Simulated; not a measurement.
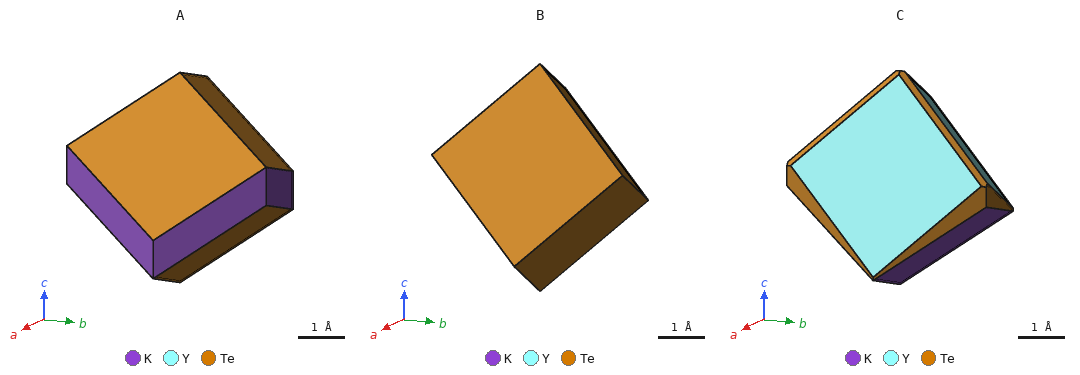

Computed Voronoi cells of the 3 sites of this structure, drawn to one scale and in one orientation; each face has the colour of the neighbour behind it.

KYTe2, space group R-3m:H (No. 166), a = 4.495 Å, b = 4.495 Å, c = 24.501 Å, α = 90.00°, β = 90.00°, γ = 120.00°

```tsv
site	Wyckoff	x	y	z
K	3b	0.6667	0.3333	0.8333
Y	3a	0.0000	0.0000	0.0000
Te	6c	0.3333	0.6667	0.9300
```

Geometry: the structure of a calculation's input, shown in its standard cell.

> Which cell belongs to which site?

A is K (12 faces above 1 % of the solid angle, 41.5 Å³, mostly facing Te); B is Y (6 faces above 1 % of the solid angle, 30.2 Å³, facing only Te); C is Te (12 faces above 1 % of the solid angle, 35.6 Å³, facing Y 50 %, K 40 %, Te 10 %).

Cost: the LDA single point behind this (4 atoms in its input) took 15 s on one thread of Arm Neoverse N1. The host was shared, and the program was a development build.
